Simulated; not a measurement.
# Diamond (Fd-3m, 2 atoms a cell): band gap by G0W0 on PBE

Aim: the quasiparticle gap of Diamond (Fd-3m, 2 atoms a cell), starting from PBE.

Calculated with an electronic-structure code; PBE, then G0W0 on it, plane waves, PAW.

**The experiments to reproduce.**

- Gap 5.47 eV: experimental band gap used as input; bulk crystal (quoted in “Enhanced Electron Emission Performance and Air‐Surface Stability in ScO‐Terminated Diamond for Thermionic Energy Converters”, 2024, pmc:11600692).

- Gap 5.5 eV: band gap, experimental literature value; bulk crystal (quoted in “Fermi level pinning by defects can explain the large reported carbon 1s binding energy variations in diamond”, 2019, arxiv:1902.02958).

Report form: the programs' logs are mostly left out.

## (1) Starting point

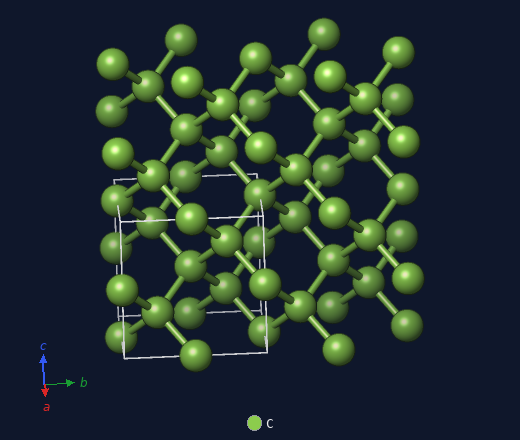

The cell as given, slightly off an axis (carbon green). 1×2×2 cells are drawn. This picture shows the conventional cell, with its axes. Some periodic images of atoms are drawn too.

The cell and positions come from the Crystallography Open Database and are kept as given unless a step says otherwise.

## (2) Bands along the symmetry lines

Levels along a band path, at the cheap level, show where the edges lie and whether the meshes to come will hold them.

This step: DFT, PBE, plane waves, PAW; PAW set soft_1.

input.yaml reads:

```yaml
crystal:
  lattice:
    - [0.0, 1.78337, 1.78337]
    - [1.78337, 0.0, 1.78337]
    - [1.78337, 1.78337, 0.0]
  atoms:
    - { symbol: C, position: [0.0, 0.0, 0.0] }
    - { symbol: C, position: [0.25, 0.25, 0.25] }
kpoints:
  mp_grid: { grid: [12, 12, 12] }
  band_path:
    path:
      - [[0.0, 0.0, 0.0], [0.5, 0.0, 0.5], [0.625, 0.25, 0.625]]
      - [[0.375, 0.375, 0.75], [0.0, 0.0, 0.0], [0.5, 0.5, 0.5], [0.5, 0.25, 0.75], [0.5, 0.0, 0.5]]
    npoints: 10
hamiltonian:
  xc: pbe
  pseudopotentials: { kind: paw, paw: { folder: soft_1 } }
scf:
  occupations: { method: fermi_dirac, width: 0.02 }
  n_extra_bands: 4
output:
  eigenvalues: true
  forces: true
  stress: true
  write_density: true
  write_potential: true
  elf: true
  volumetric_format: npy
```

Started as:

```
> dft run input.yaml --threads 3 --pin off --max-ram 92160MiB --backend cuda --events-out ev --progress --plain --runs-dir out --devices 1 --max-vram 13GiB
```

Wall time 12 s (1 × NVIDIA H100 80GB HBM3 (shared by 6 runs) with 3 threads of AMD EPYC 7R13 (Zen 3), shared host); peak memory 0.88 GiB.

This step gave:

```yaml
pressure: 1.794 GPa
filled_bands: 4
gap: 4.141 eV
valence_top_at: Γ
conduction_bottom_at: k = (0.350, 0.000, 0.350)
least_direct_gap: 5.592 eV
```

The gap is indirect, with the least direct gap 1.45 eV higher.

Electronic bands along the path, in eV, zero at the top of the highest nominally filled band; v1 is the highest filled band, c1 the lowest empty one:

```csv
point,v4,v3,v2,v1,c1,c2,c3,c4
Γ,-21.49,0.00,0.00,0.00,5.59,5.59,5.59,13.25
X,-12.77,-12.77,-6.31,-6.31,4.77,4.77,16.78,16.78
U,-12.98,-11.74,-9.32,-5.37,5.68,10.73,14.35,15.59
jump to K,-12.98,-11.74,-9.32,-5.37,5.68,10.73,14.35,15.59
Γ,-21.49,0.00,0.00,0.00,5.59,5.59,5.59,13.25
L,-15.71,-13.38,-2.81,-2.81,8.47,8.47,8.82,15.66
W,-11.98,-11.98,-8.33,-8.33,10.62,10.62,12.29,12.29
X,-12.77,-12.77,-6.31,-6.31,4.77,4.77,16.78,16.78
```

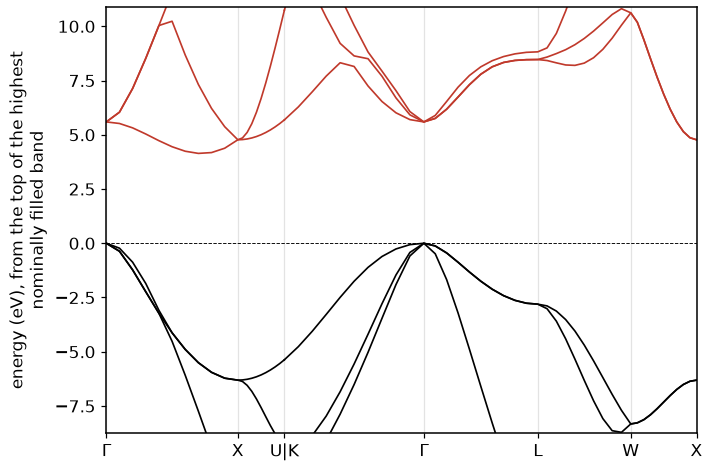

Electronic bands along the path; lines of filled and empty bands in two colours.

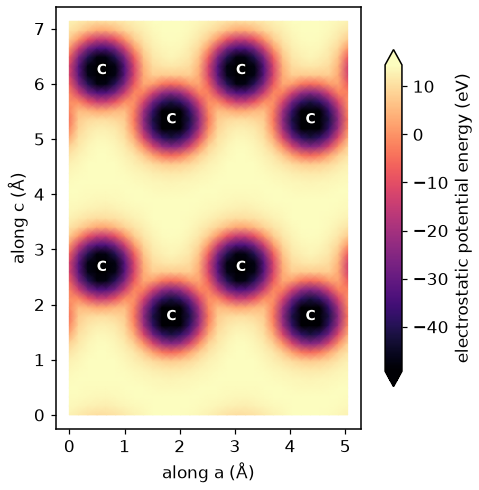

Electrostatic potential energy in the ac plane of a cell with a along [110], b along [-110] and c along [001] of the cube at fractional y = 0.000, with atoms of C within 0.2 Å of it. With pseudopotentials it is smooth inside the atoms' cores, unlike the true potential. The map starts off the cell's origin, so that atoms lie inside it.

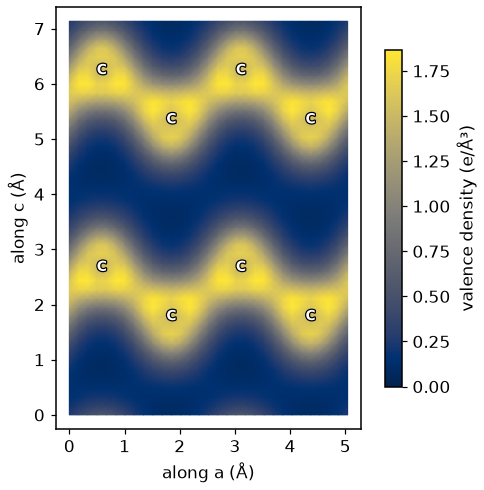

Valence density in the ac plane of a cell with a along [110], b along [-110] and c along [001] of the cube at fractional y = 0.000, with atoms of C within 0.2 Å of it. It is the smooth field of the valence electrons, not physical close to the nuclei. The map starts off the cell's origin, so that atoms lie inside it.

## (3) G0W0 on the 8×8×8 mesh

G0W0 replaces the xc potential by the self-energy, built once from these orbitals. Only a window of levels is corrected, while the sums run over the empty bands that the input names. This step takes PAW set soft_1 files.

This step: G0W0 on PBE, plane waves, PAW; PAW set soft_1.

input.yaml, the sections that differ from step 2:

```yaml
kpoints:
  mp_grid: { grid: [8, 8, 8] }
scf:
  occupations: { method: fixed }
gw:
  n_empty_bands: 72
  ecut_chi: 200.0
  qp_bands: [v2, c2]
  qp_kpoints: band_edges
  screening: { model: contour_deformation }
# crystal, hamiltonian: as in step 2
# output: removed
```

Wall time 17 s (1 × NVIDIA H100 80GB HBM3 (shared by 6 runs) with 3 threads); peak memory 0.96 GiB.

Numbers from this step:

| Quantity | Value |
| --- | --- |
| bands summed | 76 |
| RPA ε∞ on this mesh (eigenvalues) | 5.608, 5.608, 5.608 |
| plane waves in the screening matrix | 65 |
| q-points in the mesh | 512 |
| G0W0 gap on the mesh | 5.472 eV |
| k of the valence top | 0, 0, 0 |
| k of the conduction bottom | 0, 0.375, 0.375 |
| starting gap on the mesh | 4.141 eV |
| Z at the valence top | 0.8276 |
| Z at the conduction bottom | 0.8391 |
| least direct G0W0 gap on the computed points | 7.338 eV |

The gap on the mesh goes from 4.14 eV to 5.47 eV, a correction of +1.33 eV. Between the two edge states, bare exchange in place of the xc potential would open the gap by 7.80 eV, and correlation takes back 6.47 eV.

Limits: finite bands, cutoff and mesh. v1 is the top filled band, c1 the lowest empty one. Levels before and after the correction, in eV, zero at the valence-band top of each column:

```csv
,conduction bottom,valence top
Kohn-Sham,4.14,0.00
G0W0,5.47,0.00
```

```csv
,level,occupation,energy (eV)
Kohn-Sham,Γ v2-v1,2,0.000
Kohn-Sham,Γ c1-c2,0,5.592
Kohn-Sham,(0 0.375 0.375) v2-v1,2,-5.748
Kohn-Sham,(0 0.375 0.375) c1,0,4.141
Kohn-Sham,(0 0.375 0.375) c2,0,6.733
G0W0,Γ v2-v1,2,0.000
G0W0,Γ c1-c2,0,7.338
G0W0,(0 0.375 0.375) v2-v1,2,-6.103
G0W0,(0 0.375 0.375) c1,0,5.472
G0W0,(0 0.375 0.375) c2,0,8.056
```

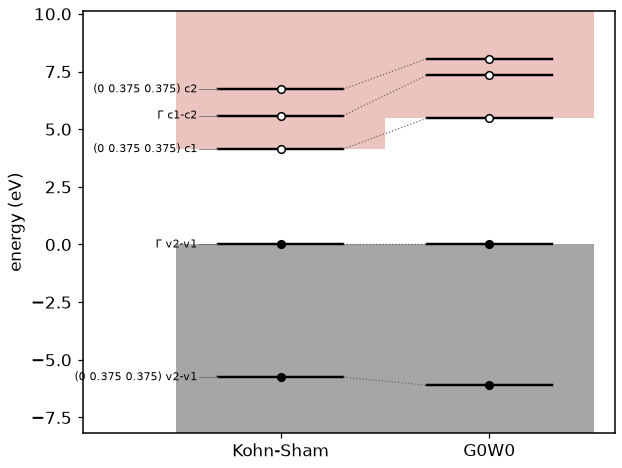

Levels before and after the correction. Shaded: valence and conduction bands. Filled marks are occupied levels, open marks empty ones.

The parts of the quasiparticle energy at the two band edges (eV; QP = start + Σx + Σc − Vxc):

```csv
run,edge,start,Σx,Σc,Vxc,Z,QP
G0W0,valence top,13.35,-20.09,1.55,-17.77,0.83,12.58
G0W0,conduction bottom,17.49,-9.61,-4.92,-15.09,0.84,18.05
```

## (4) Outcome

```
PBE gap              : 4.14 eV, indirect
G0W0 gap on the mesh : 5.47 eV, from k = Γ to k = (0.000, 0.375, 0.375)
GW settings          : 8×8×8 mesh, 72 empty bands, screening to 200 eV, PAW set soft_1 files
known limits         : not at the basis limit
```

The correction moves the gap on the mesh from 4.14 eV to 5.47 eV (+1.33 eV): the valence edge shifts by −0.77 eV and the conduction edge by +0.56 eV on the run's own scale. Z is 0.83 and 0.84 at the edges, as usual for well-defined quasiparticles. The run is at finite bands, cutoff and mesh; with a second rung (37 bands and 120 eV gave 5.33 eV, 76 bands and 200 eV 5.47 eV), a line in one over the bands estimates the limit at 5.61 eV on this mesh. Against experiment, by G0W0@PBE: the gap of 5.47 eV lies +0.002 eV from the measured 5.47 eV (kind not stated, quoted 2024); the gap of 5.47 eV lies −0.03 eV from the measured 5.5 eV (kind not stated, quoted 2019). The step to the limit would move the fundamental gap by +0.13 eV. The calculation has static nuclei and no excitons; a measured gap holds zero-point and thermal motion, which mostly lowers it.

[Paths, hosts, dates, memory and timing lines, banners, echoed tables and standing remarks are left out of the program output.]

[Logs are printed without paths, hosts, clocks, repeated set-up lines and the standing remarks that a program may print on its own settings, such as how far it seeks lower states.]

[Runs of the session that timed out or met a known fault of the program may be left out.]

[Cells called generated may have been cut or substituted from an entry of the Crystallography Open Database or the Materials Project.]

[Hosts, paths, dates, database ids (printed as entryN), source tags and the programs' standing remarks are cut or masked in the printed files.]
